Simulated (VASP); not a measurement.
# Core-hole spectrum of TiS, part 2 of 2

Wanted: the near-edge structure of TiS. The cell has space group P-6m2, a computed entry that need not be the common form of this compound. The start is a computed cell from the Materials Project.

VASP 6.6.1, plane waves and PAW; the level of theory is named at each step.

Still holding for the runs below: This run has no spin polarisation, although Ti can carry a moment. The k-mesh is coarse for a metal.

So far: The starting structure; Supercell without a hole.

### 3. L2,3 edge, Wyckoff site Ti e, full hole, excited electron kept

This step: supercell core-hole method, LDA, full hole, excited electron kept, no spin polarisation; plane waves and PAW (Ti_sv, Ti_sv, S) (VASP 6.6.1).

One core electron of the first atom, a species of its own in POSCAR, is moved to the lowest empty state, so the cell stays neutral. NBANDS covers the range above the edge.

Contents of INCAR:

```
SYSTEM = TiS
PREC = Accurate
ENCUT = 400
EDIFF = 1E-06
NELM = 100
ISMEAR = 0
SIGMA = 0.05
LREAL = .FALSE.
ALGO = Normal
GGA = CA
NBANDS = 160
LASPH = .TRUE.
LWAVE = .FALSE.
LCHARG = .FALSE.
KPAR = 4
ICORELEVEL = 2
CLNT = 1
CLN = 2
CLL = 1
CLZ = 1
CH_LSPEC = .TRUE.
CH_NEDOS = 1500
CH_SIGMA = 0.5
```

Contents of POSCAR:

```
TiS
1.0
    4.9007561722      2.8294528953      0.0000000000
    0.0000000001     -5.6589057906      0.0000000000
    0.0000000000      0.0000000000     -6.4341242200
Ti Ti S
1 5 6
Direct
    0.6666666667      0.6666666667      0.5000000000
    0.6666666667      0.6666666667      0.0000000000
    0.3333333334      0.0000000000      0.5000000000
    0.3333333334      0.0000000000      0.0000000000
    0.0000000000      0.3333333334      0.5000000000
    0.0000000000      0.3333333334      0.0000000000
    0.3333333333      0.6666666667      0.2500000000
    0.3333333333      0.6666666667      0.7500000000
    0.0000000000      0.0000000000      0.2500000000
    0.0000000000      0.0000000000      0.7500000000
    0.6666666667      0.3333333333      0.2500000000
    0.6666666667      0.3333333333      0.7500000000
```

Contents of KPOINTS:

```
Automatic mesh
0
Gamma
4 4 3
0 0 0
```

The projector-augmented-wave data sets are Ti_sv, Ti_sv and S (PBE family, release 64).

On the command line:

```console
mpirun -np 8 vasp_std
```

The log of the run:

```text
[banner, memory and clock lines left out]
running    8 mpi-ranks, on    1 nodes
 distrk:  each k-point on    2 cores,    4 groups
 distr:  one band on    1 cores,    2 groups

 POSCAR found type information on POSCAR TiTiS
 POSCAR found :  3 types and      12 ions
|                                                                             |
|           W    W    AA    RRRRR   N    N  II  N    N   GGGG   !!!           |
|           W    W   A  A   R    R  NN   N  II  NN   N  G    G  !!!           |
|           W    W  A    A  R    R  N N  N  II  N N  N  G       !!!           |
|           W WW W  AAAAAA  RRRRR   N  N N  II  N  N N  G  GGG   !            |
|           WW  WW  A    A  R   R   N   NN  II  N   NN  G    G                |
|           W    W  A    A  R    R  N    N  II  N    N   GGGG   !!!           |
|                                                                             |
|     For optimal performance we recommend to set                             |
|       NCORE = 2 up to number-of-cores-per-socket                            |
|     NCORE specifies how many cores store one orbital (NPAR=cpu/NCORE).      |
|     This setting can greatly improve the performance of VASP for DFT.       |
|     The default, NCORE=1 might be grossly inefficient on modern             |
|     multi-core architectures or massively parallel machines. Do your        |
|     Unfortunately you need to use the default for GW and RPA                |
|     calculations (for HF NCORE is supported but not extensively tested      |
|     yet).                                                                   |
|                                                                             |

 [... a notice as in an earlier step ...]

 LDA part: xc-table for (Slater(with rela. corr.)+CA(PZ))
 , standard interpolation
 POSCAR, INCAR and KPOINTS ok, starting setup
 FFT: planning ... GRIDC
 FFT: planning ... GRID_SOFT
 FFT: planning ... GRID
 WAVECAR not read
 entering main loop
       N       E                     dE             d eps       ncg     rms          rms(c)
DAV:   1     0.916467440840E+03    0.91647E+03   -0.31109E+04  2560   0.668E+02
DAV:   2    -0.213936343617E+03   -0.11304E+04   -0.10314E+04  2560   0.229E+02
DAV:   3    -0.374282720990E+03   -0.16035E+03   -0.15177E+03  2976   0.892E+01
DAV:   4    -0.391486417739E+03   -0.17204E+02   -0.16489E+02  3768   0.230E+01
DAV:   5    -0.391999548700E+03   -0.51313E+00   -0.51262E+00  3024   0.409E+00    0.601E+01
DAV:   6    -0.463513826963E+03   -0.71514E+02   -0.48303E+02  2968   0.922E+01    0.486E+01
DAV:   7    -0.385873726161E+03    0.77640E+02   -0.25048E+01  3272   0.403E+01    0.293E+01
DAV:   8    -0.376281543796E+03    0.95922E+01   -0.59671E+00  3072   0.587E+00    0.253E+01
DAV:   9    -0.371274365477E+03    0.50072E+01   -0.54915E-01  3584   0.385E+00    0.238E+01
DAV:  10    -0.363343185735E+03    0.79312E+01   -0.42019E+00  3256   0.125E+01    0.315E+01
DAV:  11    -0.356426240928E+03    0.69169E+01   -0.17449E+01  3032   0.907E+00    0.725E+00
DAV:  12    -0.356468411618E+03   -0.42171E-01   -0.43190E-01  3184   0.214E+00    0.698E+00
DAV:  13    -0.356575101725E+03   -0.10669E+00   -0.14292E-01  3448   0.179E+00    0.710E+00
DAV:  14    -0.356707270455E+03   -0.13217E+00   -0.20909E+00  3040   0.363E+00    0.678E+00
DAV:  15    -0.356360666144E+03    0.34660E+00   -0.55960E-01  2960   0.255E+00    0.403E+00
DAV:  16    -0.356252030427E+03    0.10864E+00   -0.20945E-01  2952   0.111E+00    0.902E-01
DAV:  17    -0.356259969890E+03   -0.79395E-02   -0.10252E-02  3256   0.284E-01    0.132E+00
DAV:  18    -0.356254473647E+03    0.54962E-02   -0.49651E-02  3120   0.469E-01    0.104E+00
DAV:  19    -0.356248948593E+03    0.55251E-02   -0.22582E-02  2976   0.335E-01    0.560E-01
DAV:  20    -0.356246659078E+03    0.22895E-02   -0.42157E-03  2920   0.157E-01    0.133E-01
DAV:  21    -0.356246549155E+03    0.10992E-03   -0.14085E-04  3032   0.248E-02    0.623E-02
DAV:  22    -0.356246522662E+03    0.26493E-04   -0.21997E-05  3120   0.121E-02    0.134E-02
DAV:  23    -0.356246521963E+03    0.69853E-06   -0.24775E-06  2920   0.334E-03
   1 F= -.35624652E+03 E0= -.35624204E+03  d E =-.896356E-02
 Starting Core_Hole_Spec
 Ending Core_Hole_Spec
```

Elapsed: 82 s, on 8 MPI ranks of Intel Xeon Platinum 8175M at 2.50GHz (Skylake/Cascade Lake), shared host; peak memory 1.8 GiB; 8.6 min of CPU time.

Parts of OUTCAR (step 3):

```text
 Found      8 irreducible k-points:

   k-points           NKPTS =      8   k-points in BZ     NKDIM =      8   number of bands    NBANDS=    160

   NELECT =     109.0000    total number of electrons

 the core state eigenenergies are
   1-  1s  -4927.5365  2s   -559.1314  2p   -471.6774
   2-  1s  -4854.0850  2s   -522.3902  2p   -429.7086
   3-  1s  -4854.1518  2s   -522.4563  2p   -429.7748
   4-  1s  -4854.0070  2s   -522.3128  2p   -429.6311
   5-  1s  -4854.1518  2s   -522.4563  2p   -429.7748
   6-  1s  -4854.0070  2s   -522.3128  2p   -429.6311
   7-  1s  -2390.9371  2s   -197.0949  2p   -141.8571
   8-  1s  -2390.9371  2s   -197.0949  2p   -141.8571
   9-  1s  -2390.9371  2s   -197.0949  2p   -141.8571
  10-  1s  -2390.9371  2s   -197.0949  2p   -141.8571
  11-  1s  -2390.9371  2s   -197.0949  2p   -141.8571
  12-  1s  -2390.9371  2s   -197.0949  2p   -141.8571

 E-fermi :   9.5281

 k-point     1 :       0.0000    0.0000    0.0000
  band No.  band energies     occupation
    ...
     51       9.0936      2.00000
     52       9.2558      2.00000
     53       9.2558      2.00000
     54       9.3248      2.00000
     55       9.3248      2.00000
     56       9.8846      0.00000
     57       9.8846      0.00000
     58      10.0056      0.00000
     59      10.4127      0.00000
     60      10.4127      0.00000
    ...

 k-point     2 :       0.2500    0.0000    0.0000
  band No.  band energies     occupation
    ...
     53       8.9985      2.00000
     54       9.0970      2.00000
     55       9.4953      1.64683
     56       9.5364      0.81482
     57       9.5493      0.54920
     58      10.1451      0.00000
     59      10.3486      0.00000
     60      10.7098      0.00000
     61      10.7664      0.00000
     62      10.8129      0.00000
    ...

  Total      -11.2619267    -11.2619267    -14.3530972      0.0000000     -0.0000000      0.0000000
  in kB     -101.1202833   -101.1202833   -128.8757503      0.0000000     -0.0000000      0.0000000
  external PRESSURE =    -110.3721056 kB  Pullay stress =       0.0000000 kB

 POSITION                                       TOTAL-FORCE (eV/Angst)
 -----------------------------------------------------------------------------------
      3.26717     -1.88630     -3.21706         0.000000      0.000000     -0.000000
      3.26717     -1.88630      0.00000         0.000000      0.000000     -0.000000
      1.63359      0.94315     -3.21706         0.000000      0.000000     -0.000000
      1.63359      0.94315      0.00000         0.000000      0.000000     -0.000000
      0.00000     -1.88630     -3.21706         0.000000      0.000000     -0.000000
      0.00000     -1.88630      0.00000         0.000000      0.000000     -0.000000
      1.63359     -2.82945     -1.60853         0.100782      0.058187     -0.125356
      1.63359     -2.82945     -4.82559         0.100782      0.058187      0.125356
      0.00000      0.00000     -1.60853        -0.100782      0.058187     -0.125356
      0.00000      0.00000     -4.82559        -0.100782      0.058187      0.125356
      3.26717      0.00000     -1.60853         0.000000     -0.116373     -0.125356
      3.26717      0.00000     -4.82559         0.000000     -0.116373      0.125356
 -----------------------------------------------------------------------------------
    total drift:                                0.000016     -0.000009      0.000001

  FREE ENERGIE OF THE ION-ELECTRON SYSTEM (eV)
  ---------------------------------------------------
  free  energy   TOTEN  =      -356.2465219633 eV

  energy  without entropy=     -356.2375584081  energy(sigma->0) =     -356.24204019

[... 8 parts as in an earlier step ...]

[... 4 further parts left out ...]
```

This step gave:

```yaml
free_energy_toten: -356.2465 eV
energy_at_zero_smearing: -356.2420 eV
pressure: -11.04 GPa
```

The imaginary dielectric function times 10^5 has structure finer than the step of the table below, so its rows give means over 2.5 eV, whole bins alone (the curve runs from 446 to 491 eV). Peaks (eV: height): xx 451.13: 743; zz 451.03: 830.

Smoothed further by a Gaussian, to a width of roughly 1 to 1.2 eV in all; heights scale with one over the cell volume; the energy axis is the program's own, and the fall at its high end is where NBANDS ends. The imaginary dielectric function times 10^5 by photon energy; means over each step:

```csv
photon energy (eV),xx,zz
447.5,0.224,0.223
450.0,353,395
452.5,333,344
455.0,43.4,28.3
457.5,64.9,54.4
460.0,46.7,56.5
462.5,36.3,33.4
465.0,29.6,32.1
467.5,29.2,26.2
470.0,43.8,39.7
472.5,29.8,28.7
475.0,26.4,30.6
477.5,30.3,28.6
480.0,1.86,2.08
482.5,0,0
```

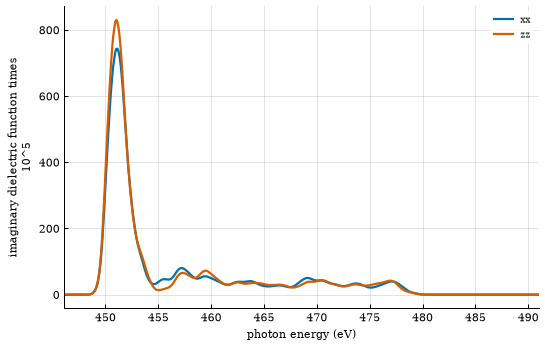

Imaginary dielectric function times 10^5, plotted against photon energy.

The smoothed xx curve reaches a tenth of its top at about 449 eV.

### 4. L2,3 edge, Wyckoff site Ti e, no hole

This step: supercell core-hole method, LDA, no hole, no spin polarisation; plane waves and PAW (Ti_sv, Ti_sv, S) (VASP 6.6.1).

With CLZ = 0 the final states feel no hole, which shows what the hole does. NBANDS covers the range above the edge.

INCAR: that of step 3 with these lines changed.

```diff
@@ -19,3 +19,3 @@
 CLL = 1
-CLZ = 1
+CLZ = 0
 CH_LSPEC = .TRUE.
```

POSCAR is that of step 3.

KPOINTS is that of step 3.

On the command line:

```console
mpirun -np 8 vasp_std
```

The log of the run:

```text
[banner, memory and clock lines left out]
running    8 mpi-ranks, on    1 nodes
 distrk:  each k-point on    2 cores,    4 groups
 distr:  one band on    1 cores,    2 groups

 POSCAR found type information on POSCAR TiTiS
 POSCAR found :  3 types and      12 ions
 [... a notice as in an earlier step ...]

 [... a notice as in an earlier step ...]

 LDA part: xc-table for (Slater(with rela. corr.)+CA(PZ))
 , standard interpolation
 POSCAR, INCAR and KPOINTS ok, starting setup
 FFT: planning ... GRIDC
 FFT: planning ... GRID_SOFT
 FFT: planning ... GRID
 WAVECAR not read
 entering main loop
       N       E                     dE             d eps       ncg     rms          rms(c)
DAV:   1     0.119460376764E+04    0.11946E+04   -0.30432E+04  2560   0.657E+02
DAV:   2     0.643876013160E+02   -0.11302E+04   -0.10300E+04  2560   0.227E+02
DAV:   3    -0.975246171288E+02   -0.16191E+03   -0.15330E+03  3032   0.879E+01
DAV:   4    -0.110675644118E+03   -0.13151E+02   -0.12572E+02  3632   0.212E+01
DAV:   5    -0.110927108156E+03   -0.25146E+00   -0.25117E+00  3048   0.313E+00    0.309E+01
DAV:   6    -0.100104262809E+03    0.10823E+02   -0.52732E+00  3152   0.191E+01    0.986E+00
DAV:   7    -0.998104975773E+02    0.29377E+00   -0.17417E+00  3280   0.482E+00    0.729E+00
DAV:   8    -0.997429049428E+02    0.67593E-01   -0.18602E-01  3368   0.169E+00    0.201E+00
DAV:   9    -0.997227569339E+02    0.20148E-01   -0.45178E-02  3048   0.119E+00    0.803E-01
DAV:  10    -0.997234496919E+02   -0.69276E-03   -0.49754E-03  3224   0.449E-01    0.298E-01
DAV:  11    -0.997228839655E+02    0.56573E-03   -0.45384E-03  3400   0.385E-01    0.224E-01
DAV:  12    -0.997221172409E+02    0.76672E-03   -0.11496E-03  3360   0.208E-01    0.904E-02
DAV:  13    -0.997220657598E+02    0.51481E-04   -0.26468E-04  3280   0.765E-02    0.807E-02
DAV:  14    -0.997220559401E+02    0.98197E-05   -0.33037E-05  3192   0.259E-02    0.450E-02
DAV:  15    -0.997220548800E+02    0.10602E-05   -0.96107E-06  3608   0.164E-02    0.162E-02
DAV:  16    -0.997220539068E+02    0.97314E-06   -0.26904E-06  2800   0.781E-03
   1 F= -.99722054E+02 E0= -.99720517E+02  d E =-.307371E-02
 Starting Core_Hole_Spec
 Ending Core_Hole_Spec
```

Elapsed: 55 s, on 8 MPI ranks; peak memory 1.7 GiB.

OUTCAR, selected parts (step 4):

```text
 Found      8 irreducible k-points:

   NELECT =     108.0000    total number of electrons

 the core state eigenenergies are
   1-  1s  -4853.9338  2s   -522.2458  2p   -429.5635
   2-  1s  -4853.9338  2s   -522.2459  2p   -429.5635
   3-  1s  -4853.9335  2s   -522.2457  2p   -429.5634
   4-  1s  -4853.9338  2s   -522.2459  2p   -429.5636
   5-  1s  -4853.9335  2s   -522.2457  2p   -429.5634
   6-  1s  -4853.9338  2s   -522.2459  2p   -429.5636
   7-  1s  -2390.7341  2s   -196.9209  2p   -141.6803
   8-  1s  -2390.7341  2s   -196.9209  2p   -141.6803
   9-  1s  -2390.7341  2s   -196.9208  2p   -141.6803
  10-  1s  -2390.7341  2s   -196.9208  2p   -141.6803
  11-  1s  -2390.7341  2s   -196.9209  2p   -141.6803
  12-  1s  -2390.7341  2s   -196.9209  2p   -141.6803

 E-fermi :   9.5279

 k-point     1 :       0.0000    0.0000    0.0000
  band No.  band energies     occupation
    ...
     49       7.4274      2.00000
     50       9.4324      1.99309
     51       9.4324      1.99309
     52       9.4892      1.72602
     53       9.4892      1.72601
     54       9.5702      0.23164
     55       9.5702      0.23164
     56      10.1281      0.00000
     57      10.1281      0.00000
     58      10.6666      0.00000
    ...

 k-point     2 :       0.2500    0.0000    0.0000
  band No.  band energies     occupation
    ...
     50       8.9677      2.00000
     51       9.0185      2.00000
     52       9.1472      2.00000
     53       9.1473      2.00000
     54       9.3230      2.00000
     55       9.7940      0.00000
     56       9.8450      0.00000
     57       9.8943      0.00000
     58      10.4620      0.00000
     59      10.7032      0.00000
    ...

  Total       -8.9972893     -8.9972893    -11.0327924      0.0000000     -0.0000000      0.0000000
  in kB      -80.7862162    -80.7862162    -99.0628979      0.0000000     -0.0000000      0.0000000
  external PRESSURE =     -86.8784434 kB  Pullay stress =       0.0000000 kB

 POSITION                                       TOTAL-FORCE (eV/Angst)
 -----------------------------------------------------------------------------------
      3.26717     -1.88630     -3.21706        -0.000000      0.000000     -0.000000
      3.26717     -1.88630      0.00000        -0.000000      0.000000     -0.000000
      1.63359      0.94315     -3.21706        -0.000000     -0.000000     -0.000000
      1.63359      0.94315      0.00000         0.000000      0.000000     -0.000000
      0.00000     -1.88630     -3.21706        -0.000000     -0.000000     -0.000000
      0.00000     -1.88630      0.00000        -0.000000     -0.000000     -0.000000
      1.63359     -2.82945     -1.60853        -0.000017     -0.000010      0.000062
      1.63359     -2.82945     -4.82559        -0.000017     -0.000010     -0.000062
      0.00000      0.00000     -1.60853         0.000017     -0.000010      0.000062
      0.00000      0.00000     -4.82559         0.000017     -0.000010     -0.000062
      3.26717      0.00000     -1.60853        -0.000000      0.000019      0.000062
      3.26717      0.00000     -4.82559        -0.000000      0.000019     -0.000062
 -----------------------------------------------------------------------------------
    total drift:                                0.000001     -0.000001      0.000001

  FREE ENERGIE OF THE ION-ELECTRON SYSTEM (eV)
  ---------------------------------------------------
  free  energy   TOTEN  =       -99.7220539068 eV

  energy  without entropy=      -99.7189801930  energy(sigma->0) =      -99.72051705

[... 9 parts as in an earlier step ...]

[... 4 further parts left out ...]
```

This step gave:

```
free energy (TOTEN)     : -99.7221 eV
energy at zero smearing : -99.7205 eV
pressure                : -8.688 GPa
```

The imaginary dielectric function times 10^5 has structure finer than the step of the table below, so its rows give means over 5 eV, whole bins alone (the curve runs from 446 to 491 eV). Peaks (eV: height): xx 452.2: 660; zz 452.2: 708.

Smoothed further by a Gaussian, to a width of roughly 1 to 1.2 eV in all; heights scale with one over the cell volume; the energy axis is the program's own, and the fall at its high end is where NBANDS ends. Imaginary dielectric function times 10^5 against photon energy; means over each step:

```csv
photon energy (eV),xx,zz
450,200,206
455,167,167
460,63.1,65.9
465,38.6,39.5
470,44.2,39.6
475,34.3,36.9
480,8.79,7.20
485,0,0
```

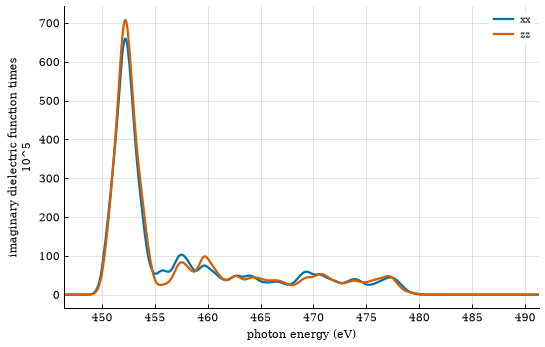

Imaginary dielectric function times 10^5 against photon energy.

The smoothed xx curve reaches a tenth of its top at about 450 eV.

### 5. Summary

This step: supercell core-hole method, LDA; plane waves and PAW (VASP 6.6.1).

No new run; the numbers come from the runs before.

Core-hole runs:

```csv
site,hole,cost (core minutes)
Ti e,"full hole, excited electron kept",10.93
Ti e,no hole,7.33
```

### 6. What came out

```yaml
l2_3_edge_of_ti_e_full_hole_excited_electron_kept: xx reaches a tenth of its top at 449.46 eV on the program's axis; share within the next 5 eV of the next 20 eV: 73 %
l2_3_edge_of_ti_e_no_hole: xx reaches a tenth of its top at 449.99 eV on the program's axis; share within the next 5 eV of the next 20 eV: 67 %
```

In words: The Ti L2,3 edge, for light polarised along x, reaches a tenth of its top at 449.46 eV on the program's axis. That mark passes over any weaker pre-edge, and only dipole transitions enter. The electron from the core stays in the cell and fills some of the lowest empty states. Whether the program still counts those as final states wasn't checked, so features at and just under the onset are in doubt. Share of the first 20 eV of absorption that lies within 5 eV of the onset: 67 % with no hole and 73 % with full hole, excited electron kept. The hole draws weight to the edge. One site of the element was run (Wyckoff letter e). With 12 atoms and a 4×4×3 mesh the peak shapes still carry the imprint of the mesh, and the holes are close enough to feel one another. The fall at the high end is where NBANDS ends. The method knows neither the spin-orbit splitting of the core shell nor multiplets, so the measured edge has more structure. The other core electrons stay frozen, so neither the program's energy axis nor the change of TOTEN is an excitation energy; spectra are aligned at the onset when set beside measurement. The given cell is kept, although it stands at -8.7 GPa at LDA and ENCUT = 400 eV, which holds the mismatch of the given cell with this functional and any basis-set error. Not tabulated here, as repeats of values shown or as unfit to read for their mesh, reference level or band range: core levels (L2,3 edge).

[Lines on the potential files, build, host, timing and source positions are cut from VASP's logs without a mark.]

[Logs are printed without paths, hosts, clocks, repeated set-up lines and the standing remarks that a program may print on its own settings, such as how far it seeks lower states.]

[Hosts, paths, dates, database ids (printed as entryN), source tags and the programs' standing remarks are cut or masked in the printed files.]
